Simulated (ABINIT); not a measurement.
# Sr (Strontium): heat capacity C_V against temperature, fitted and tested on a withheld row

System: Sr (Strontium), 1 Sr in the cell, space group Fm-3m. Cell as run: a = 4.257, b = 4.257, c = 4.257 Å, angles 60.0, 60.0, 60.0°, 1 atoms. From the study “Sr (Strontium): phonons by linear response”.

Method: DFT PBE, scalar-relativistic, plane waves, PseudoDojo norm-conserving pseudopotentials (ABINIT 10.8.3). Settings shared by all rows: cutoff 28 Ha, 12×12×12 k-mesh, nonlocal form Legendre, Gaussian occupations, smearing width 0.001 Ha, 4×4×4 q-mesh, DOS mesh 13×13×13. These are harmonic frequencies at zero temperature: anharmonic shifts and linewidths and thermal expansion are left out.

Harmonic thermodynamic functions per atom, summed over the density of states scaled to three modes an atom; melting is ignored.

Computed values, one withheld:

| temperature (K) | heat capacity C_V (J/mol-atom/K) |
| --- | --- |
| 0 | 0.00 |
| 50 | 18.06 |
| 100 | 22.90 |
| 200 | ? |
| 300 | 24.70 |
| 400 | 24.81 |
| 500 | 24.86 |
| 600 | 24.88 |
| 700 | 24.90 |
| 800 | 24.91 |
| 900 | 24.92 |
| 1000 | 24.92 |

**Question.** Choose a law, fit it, and give the withheld heat capacity C_V (temperature = 200 K).

**Law.** At high temperature the harmonic heat capacity approaches 3R as C_V = 3R (1 − Θ²/20T² + b/T⁴), a parabola in 1/T², with Θ the second-moment Debye temperature. Only rows above 0.85 × 3R are used. In symbols, C_V = c0 + c1 w + c2 w², w = 10⁴/T², with heat capacity C_V in J/mol-atom/K.

**Fit.** Least squares on 9 rows gives c0 = 24.9447, c1 = -2.2045 and c2 = 0.15982.

| temperature (K) | w | computed | fit | computed − fit |
| --- | --- | --- | --- | --- |
| 100 | 1 | 22.90 | 22.900 | 0.000 |
| 300 | 0.11111 | 24.70 | 24.702 | -0.002 |
| 400 | 0.0625 | 24.81 | 24.808 | 0.002 |
| 500 | 0.04 | 24.86 | 24.857 | 0.003 |
| 600 | 0.027778 | 24.88 | 24.884 | -0.004 |
| 700 | 0.020408 | 24.90 | 24.900 | 0.000 |
| 800 | 0.015625 | 24.91 | 24.910 | 0.000 |
| 900 | 0.012346 | 24.92 | 24.918 | 0.002 |
| 1000 | 0.01 | 24.92 | 24.923 | -0.003 |

The intercept, 24.94, stands against 3R = 24.94 J/(mol K). From the linear term, Θ = √(−20 × 10⁴ c1 / c0) = 133 K.

**Prediction.** At temperature = 200 K, w = 0.25, so the law predicts 24.404 J/mol-atom/K. The computed value is 24.41 J/mol-atom/K, within one unit of its last digit of the prediction. The row lies between fitted rows, so this is an interpolation. The miss is of the size of the rounding of the printed values.

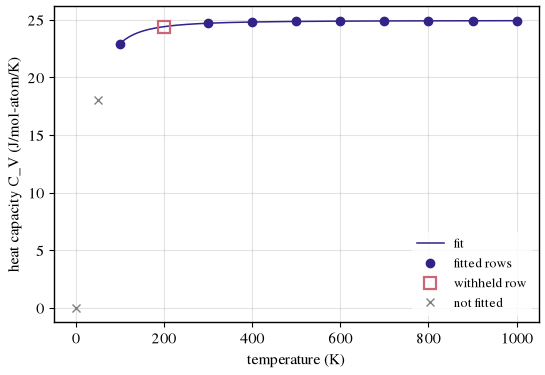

The rows, the fitted law and the withheld row.

Measured cost of this study's runs, whether or not they are used above (ABINIT, PBE, Sr, 1 atom, k-mesh 12×12×12, cutoff 28 Ha), on shared hosts:

| run | q-mesh | hardware | wall time |
| --- | --- | --- | --- |
| single point | – | 8 MPI ranks of Arm Neoverse V1 | 10 s |
| phonons by linear response | 4×4×4 | 8 MPI ranks of Arm Neoverse V1 | 42 min |
| phonon density of states | 4×4×4 | 1 thread of Arm Neoverse V1 | 0.54 s |

Each time is that of one step. Some steps read the files of earlier runs, which need not all be listed here.

[Hosts, paths, dates, database ids (printed as entryN), source tags and the programs' standing remarks are cut or masked in the printed files.]
